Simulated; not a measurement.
## Ge: geometry relaxation (part 1 of 2)

- system: Ge (Imma, 2 atoms in the cell)
- method: DFT PBEsol, scalar-relativistic, plane waves, PAW, no spin polarisation

The structure derives from an entry of the Crystallography Open Database. It belongs to a series of runs on one base structure; here: film's bulk on the substrate's plane, third vector and atoms relaxed. Figures and captions count atoms from 1; the log counts them from 0 in places.

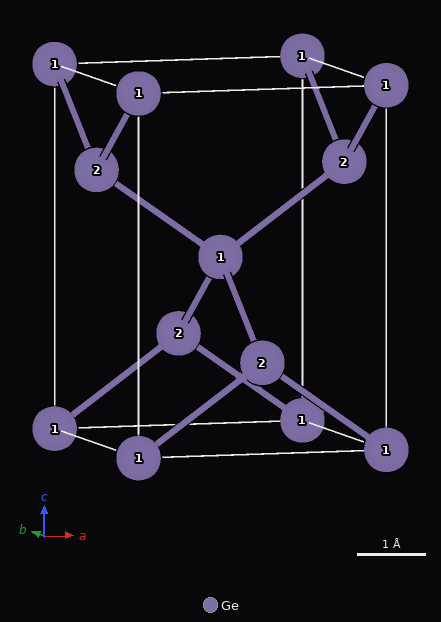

*The input geometry (ball-and-stick view of the cell 2 times as large as that of the calculation, set on its symmetry axes, seen slightly off an axis; atoms are numbered from 1 in the order of the input). An atom can appear more than once, as a periodic image.*

Near neighbours in the periodic cell (some may lie outside the picture): Ge has 4 Ge at 2.35 to 2.51 Å.

The input:
```yaml
crystal:
  lattice:
    - [3.8455650078, 0.0, 0.0]
    - [0.0, 5.438450189, 0.0]
    - [1.9227825039, -2.7192250945, 2.1122136573]
  atoms:
    - { symbol: Ge, position: [0.0, 0.0, 0.0] }
    - { symbol: Ge, position: [0.5, 0.75, 0.0] }
basis:
  ecutwfc: 420
kpoints:
  mp_grid: { grid: [9, 7, 16] }
hamiltonian:
  xc: pbesol
scf:
  occupations: { method: gaussian, width: 0.1 }
output:
  forces: true
  stress: true
  eigenvalues: true
relax:
  adjacent_minimum: "off"
  f_tol: 0.01
  max_steps: 50
  cell: { fix: [a, b, gamma], stress_tol: 0.1 }
```

Hardware: 2 threads of Intel Xeon @ 2.50GHz (Skylake/Cascade Lake), 192 GiB of memory available, shared host.

Run as:
```bash
dft run input.yaml --threads 2 --pin off --max-ram 5120MiB --backend cpu --events-out ev --progress --plain --runs-dir out
```

The program's output:
```
Warning: crystal.symmetry: narrowed to the stabiliser of the k-point mesh — unitary ops 8 → 2; excluded 6 operations that carry a point of the 9×7×16 mesh (shift [0, 0, 0]) off the mesh (the run samples exactly the mesh kpoints.mp_grid names, as under crystal.symmetry.detect: false, and its converged state has the mesh's symmetry, not the crystal's; ε∞, the Born charges and the force constants of a linear response (`dielectric:` by the response, `phonons.method: dfpt`) are averaged over those of the crystal's operations that the state keeps within a tolerance, where `mesh_tensors`, `unaveraged_element` or `gamma_mean_max_change_ev_ang2` stands beside them; a row that `dielectric.field_direction` solves alone is averaged likewise, with nothing beside; a Γ-centred mesh of equal divisions is mapped onto itself by every operation and keeps the whole group, as does a half-shifted one under kpoints.further_shifts: images)
Engine: dft, x86_64-unknown-linux-gnu
Pseudopotentials: kind: paw
Pseudopotential: Ge, paw, valence charge 14, recommended cutoff 420 eV (normal), Ge.paw
Functional definition: PBEsol
  exchange = pbesol_x
  correlation = pbesol_c
Crystal: 2 atoms, lattice volume = 44.175 Å³
Basis set: ecut = 420 eV, 861 PW (Γ), exchange–correlation on 54×80×54 points (8 copies of the dense FFT grid, shifted against one another)
Bands: 18, of which v1, the nominal top of the filled ones, is band 14 counted from 1 (13 counted from 0)
Symmetry: 2 space group operations
k-points: 505 of 1008
Non-local potential: Ge, projectors of the file, l = 0: 2, l = 1: 2, l = 2: 3, l = 3: 1
PAW form: soft (Blöchl's): semilocal exchange-correlation on the pseudo side does not see the compensation charge
PAW frozen core: Ge, regenerated for the run's functional, and the local potential with it (the file was generated under x = pbe(κ = 0.804, μ = 0.2195149727645171), c = pbe(β = 0.06672455060314922))
PAW one-centre angular grid: Ge, 590 points (default); XC on 64 Gauss nodes
Initial density: superposition of atomic densities (neutral atoms: chi_scale 0, normalization atom), corrected by the library's trained network
Initial wavefunctions: pseudopotential atomic-orbital guess
Functional: x = pbesol(κ = 0.804, μ = 0.12345679012345678), c = pbesol(β = 0.046)
SCF iter   1: F=—  HF=-8506.861758 eV  |F-HF|=—  |Δ(HF+E_count)|=         —  Δρ=2.29e-3  dr2=2.44e-3  ethr=1.77e-3  ⟨swp⟩=5.7  Hψ=42978  notcnv=0
preconditioner: auto → Kerker (q_TF=auto, 2.529 Å⁻¹)  [metal: Δε(μ)=0.074 eV  Ē_g=23.463 eV  σ=0.100 eV  W_gap=0.38  n_scr=14 (ndim 8)  ℏωp=29.6 eV  f_vac=0.061  D(μ)=0.14/eV (n_scr^D=0)]
SCF iter   2: F=—  HF=-8506.860428 eV  |F-HF|=—  |Δ(HF+E_count)|=   1.33e-3  Δρ=1.62e-3  dr2=1.31e-3  ethr=8.70e-6  ⟨swp⟩=1.2  Hψ=13256  notcnv=0
SCF iter   3: F=—  HF=-8506.860465 eV  |F-HF|=—  |Δ(HF+E_count)|=   3.77e-5  Δρ=8.22e-4  dr2=1.48e-4  ethr=4.69e-6  ⟨swp⟩=2.0  Hψ=16162  notcnv=0
SCF iter   4: F=—  HF=-8506.860434 eV  |F-HF|=—  |Δ(HF+E_count)|=   3.11e-5  Δρ=4.51e-4  dr2=1.01e-4  ethr=5.27e-7  ⟨swp⟩=2.0  Hψ=16163  notcnv=0
SCF iter   5: F=—  HF=-8506.860358 eV  |F-HF|=—  |Δ(HF+E_count)|=   7.61e-5  Δρ=1.95e-4  dr2=1.15e-5  ethr=3.61e-7  ⟨swp⟩=2.0  Hψ=16162  notcnv=0
SCF iter   6: F=—  HF=-8506.860359 eV  |F-HF|=—  |Δ(HF+E_count)|=   1.25e-6  Δρ=2.87e-5  dr2=3.86e-7  ethr=4.10e-8  ⟨swp⟩=2.0  Hψ=16159  notcnv=0
SCF iter   7: F=-8506.860360 eV  HF=-8506.860360 eV  |F-HF|=1.21e-7  |Δ(HF+E_count)|=   3.50e-7  Δρ=1.72e-5  dr2=6.39e-8  ethr=3.57e-10  ⟨swp⟩=5.0  Hψ=35966  notcnv=0
SCF 1 converged in 7 iterations: F = -8506.860360 eV  dr2 = 6.39e-8
  greatest PAW one-centre occupation: 0.998 electrons in one spin orbital (limit 2), on the Ge atom at site 1 (counted from 0), in its partial waves of l = 2
relax step   1: F+E_penalty+E_count = -8506.86035973 eV  Δ(F+E_penalty+E_count) = +0.000e0 eV  max|allowed force component| = 9.406e-1 eV/Å  Δτ_max = 0.0000 Å  P = +3.372 GPa  Ω = 44.175 Å³  fix = [a, b, gamma]  reactions: a +10.782, b +5.111 GPa; gamma -0.007 GPa/rad  (7 SCF iters, dr2 threshold 1.00e-7 eV, accepted)
Crystal: 2 atoms, lattice volume = 43.250 Å³
Basis set: ecut = 420 eV, 849 PW (Γ), exchange–correlation on 54×80×54 points (8 copies of the dense FFT grid, shifted against one another)
Initial density: handed on by an earlier stage of this run
Initial wavefunctions: those handed on with the density
iter 1 solved again at ethr=7.29e-6 eV; its pass at ethr=3.10e-3 eV (dr2=2.04e-3 eV) is discarded
SCF iter   1: F=—  HF=-8506.912094 eV  |F-HF|=—  |Δ(HF+E_count)|=         —  Δρ=3.04e-3  dr2=2.07e-3  ethr=7.29e-6  ⟨swp⟩=1.2  Hψ=57028  notcnv=0
preconditioner: auto → Kerker (q_TF=auto, 2.538 Å⁻¹)  [metal: Δε(μ)=0.038 eV  Ē_g=23.594 eV  σ=0.100 eV  W_gap=0.20  n_scr=14 (ndim 8)  ℏωp=29.9 eV  f_vac=0.040  D(μ)=0.15/eV (n_scr^D=0)]
SCF iter   2: F=—  HF=-8506.911993 eV  |F-HF|=—  |Δ(HF+E_count)|=   1.02e-4  Δρ=1.80e-3  dr2=8.81e-4  ethr=7.29e-6  ⟨swp⟩=1.0  Hψ=9090  notcnv=0
SCF iter   3: F=—  HF=-8506.911888 eV  |F-HF|=—  |Δ(HF+E_count)|=   1.04e-4  Δρ=2.52e-4  dr2=3.60e-5  ethr=3.15e-6  ⟨swp⟩=2.0  Hψ=10301  notcnv=0
SCF iter   4: F=—  HF=-8506.911897 eV  |F-HF|=—  |Δ(HF+E_count)|=   8.63e-6  Δρ=8.02e-5  dr2=5.05e-6  ethr=1.29e-7  ⟨swp⟩=2.3  Hψ=12832  notcnv=0
SCF iter   5: F=—  HF=-8506.911899 eV  |F-HF|=—  |Δ(HF+E_count)|=   2.31e-6  Δρ=5.15e-5  dr2=7.36e-7  ethr=1.80e-8  ⟨swp⟩=2.0  Hψ=16162  notcnv=0
SCF iter   6: F=-8506.911898 eV  HF=-8506.911898 eV  |F-HF|=3.85e-8  |Δ(HF+E_count)|=   8.76e-7  Δρ=1.23e-5  dr2=5.90e-8  ethr=7.14e-10  ⟨swp⟩=5.0  Hψ=41417  notcnv=0
SCF 2 converged in 6 iterations: F = -8506.911898 eV  dr2 = 5.90e-8
relax step   2: F+E_penalty+E_count = -8506.91189836 eV  Δ(F+E_penalty+E_count) = -5.154e-2 eV  max|allowed force component| = 1.150e-1 eV/Å  Δτ_max = 0.0291 Å  P = +4.289 GPa  Ω = 43.250 Å³  energy of the carried Pulay correction = +1.479e-4 eV  fix = [a, b, gamma]  reactions: a +8.107, b +5.639 GPa; gamma -0.010 GPa/rad  (6 SCF iters, dr2 threshold 2.00e-7 eV, accepted)
Crystal: 2 atoms, lattice volume = 43.057 Å³
iter 1 solved again at ethr=2.07e-7 eV; its pass at ethr=3.10e-3 eV (dr2=5.79e-5 eV) is discarded
SCF iter   1: F=—  HF=-8506.912752 eV  |F-HF|=—  |Δ(HF+E_count)|=         —  Δρ=4.88e-4  dr2=6.98e-5  ethr=2.07e-7  ⟨swp⟩=2.3  Hψ=51878  notcnv=0
preconditioner: auto → Kerker (q_TF=auto, 2.539 Å⁻¹)  [metal: Δε(μ)=0.036 eV  Ē_g=23.609 eV  σ=0.100 eV  W_gap=0.20  n_scr=14 (ndim 8)  ℏωp=29.9 eV  f_vac=0.042  D(μ)=0.15/eV (n_scr^D=0)]
SCF iter   2: F=—  HF=-8506.912748 eV  |F-HF|=—  |Δ(HF+E_count)|=   4.83e-6  Δρ=2.95e-4  dr2=3.11e-5  ethr=2.07e-7  ⟨swp⟩=1.0  Hψ=9090  notcnv=0
SCF iter   3: F=—  HF=-8506.912743 eV  |F-HF|=—  |Δ(HF+E_count)|=   4.43e-6  Δρ=4.98e-5  dr2=1.52e-6  ethr=1.11e-7  ⟨swp⟩=2.2  Hψ=10706  notcnv=0
SCF iter   4: F=—  HF=-8506.912744 eV  |F-HF|=—  |Δ(HF+E_count)|=   5.16e-7  Δρ=3.00e-5  dr2=4.66e-7  ethr=5.41e-9  ⟨swp⟩=2.0  Hψ=15914  notcnv=0
SCF iter   5: F=-8506.912744 eV  HF=-8506.912743 eV  |F-HF|=2.69e-8  |Δ(HF+E_count)|=   2.55e-7  Δρ=1.21e-5  dr2=8.92e-8  ethr=7.14e-10  ⟨swp⟩=5.0  Hψ=41325  notcnv=0
SCF 3 converged in 5 iterations: F = -8506.912744 eV  dr2 = 8.92e-8
relax step   3: F+E_penalty+E_count = -8506.91274351 eV  Δ(F+E_penalty+E_count) = -8.451e-4 eV  max|allowed force component| = 1.285e-2 eV/Å  Δτ_max = 0.0039 Å  P = +4.608 GPa  Ω = 43.057 Å³  energy of the carried Pulay correction = +1.792e-4 eV  fix = [a, b, gamma]  reactions: a +7.805, b +5.838 GPa; gamma -0.013 GPa/rad  (5 SCF iters, dr2 threshold 2.00e-7 eV, accepted)
Crystal: 2 atoms, lattice volume = 43.098 Å³
iter 1 solved again at ethr=1.07e-8 eV; its pass at ethr=3.10e-3 eV (dr2=3.00e-6 eV) is discarded
SCF iter   1: F=—  HF=-8506.912768 eV  |F-HF|=—  |Δ(HF+E_count)|=         —  Δρ=9.72e-5  dr2=3.61e-6  ethr=1.07e-8  ⟨swp⟩=3.0  Hψ=56170  notcnv=0
preconditioner: auto → Kerker (q_TF=auto, 2.539 Å⁻¹)  [metal: Δε(μ)=0.035 eV  Ē_g=23.603 eV  σ=0.100 eV  W_gap=0.20  n_scr=14 (ndim 8)  ℏωp=29.9 eV  f_vac=0.044  D(μ)=0.15/eV (n_scr^D=0)]
SCF iter   2: F=—  HF=-8506.912768 eV  |F-HF|=—  |Δ(HF+E_count)|=   8.46e-7  Δρ=6.14e-5  dr2=1.67e-6  ethr=1.07e-8  ⟨swp⟩=1.0  Hψ=9090  notcnv=0
SCF iter   3: F=-8506.912767 eV  HF=-8506.912767 eV  |F-HF|=1.98e-9  |Δ(HF+E_count)|=   4.54e-7  Δρ=9.20e-6  dr2=4.77e-8  ethr=3.24e-10  ⟨swp⟩=3.1  Hψ=36522  notcnv=0
SCF 4 converged in 3 iterations: F = -8506.912767 eV  dr2 = 4.77e-8
relax step   4: F+E_penalty+E_count = -8506.91276710 eV  Δ(F+E_penalty+E_count) = -2.359e-5 eV  max|allowed force component| = 8.313e-4 eV/Å  Δτ_max = 0.0006 Å  P = +4.530 GPa  Ω = 43.098 Å³  energy of the carried Pulay correction = +1.725e-4 eV  fix = [a, b, gamma]  reactions: a +7.805, b +5.780 GPa; gamma -0.012 GPa/rad  (3 SCF iters, dr2 threshold 9.07e-8 eV, accepted)
Initial wavefunctions: pseudopotential atomic-orbital guess (no wavefunctions were taken with the density)
iter 1 solved again at ethr=2.17e-7 eV; its pass at ethr=3.10e-3 eV (dr2=6.06e-5 eV) is discarded
SCF iter   1: F=—  HF=-8506.912594 eV  |F-HF|=—  |Δ(HF+E_count)|=         —  Δρ=1.93e-5  dr2=7.59e-8  ethr=2.17e-7  ⟨swp⟩=2.3  Hψ=62669  notcnv=0
preconditioner: auto → Kerker (q_TF=auto, 2.539 Å⁻¹)  [metal: Δε(μ)=0.035 eV  Ē_g=23.603 eV  σ=0.100 eV  W_gap=0.19  n_scr=14 (ndim 8)  ℏωp=29.9 eV  f_vac=0.044  D(μ)=0.15/eV (n_scr^D=0)]
SCF iter   2: F=—  HF=-8506.912594 eV  |F-HF|=—  |Δ(HF+E_count)|=   2.74e-8  Δρ=1.57e-5  dr2=7.69e-8  ethr=2.71e-10  ⟨swp⟩=2.0  Hψ=16152  notcnv=0
SCF iter   3: F=—  HF=-8506.912594 eV  |F-HF|=—  |Δ(HF+E_count)|=   6.66e-9  Δρ=7.08e-6  dr2=2.46e-8  ethr=2.71e-10  ⟨swp⟩=1.0  Hψ=9090  notcnv=0
SCF iter   4: F=—  HF=-8506.912594 eV  |F-HF|=—  |Δ(HF+E_count)|=   3.28e-9  Δρ=1.77e-6  dr2=2.61e-9  ethr=8.77e-11  ⟨swp⟩=2.0  Hψ=11246  notcnv=0
SCF iter   5: F=—  HF=-8506.912594 eV  |F-HF|=—  |Δ(HF+E_count)|=  8.46e-10  Δρ=5.75e-7  dr2=1.38e-10  ethr=9.33e-12  ⟨swp⟩=2.0  Hψ=16162  notcnv=0
SCF iter   6: F=-8506.912594 eV  HF=-8506.912594 eV  |F-HF|=7.28e-12  |Δ(HF+E_count)|=  6.18e-11  Δρ=1.25e-7  dr2=2.49e-12  ethr=1.00e-12  ⟨swp⟩=4.0  Hψ=27586  notcnv=0
SCF 5 converged in 6 iterations: F = -8506.912594 eV  dr2 = 2.49e-12
relax step   5: F+E_penalty+E_count = -8506.91259422 eV  Δ(F+E_penalty+E_count) = +1.729e-4 eV  max|allowed force component| = 8.321e-4 eV/Å  Δτ_max = 0.0000 Å  P = +4.532 GPa  Ω = 43.098 Å³  fix = [a, b, gamma]  reactions: a +7.807, b +5.781 GPa; gamma -0.012 GPa/rad  stress off target by 2.45e-2 GPa on what of the cell is left free  SCF on the basis re-selected at this cell (its energy is not comparable with the rows above)  (6 SCF iters)
```
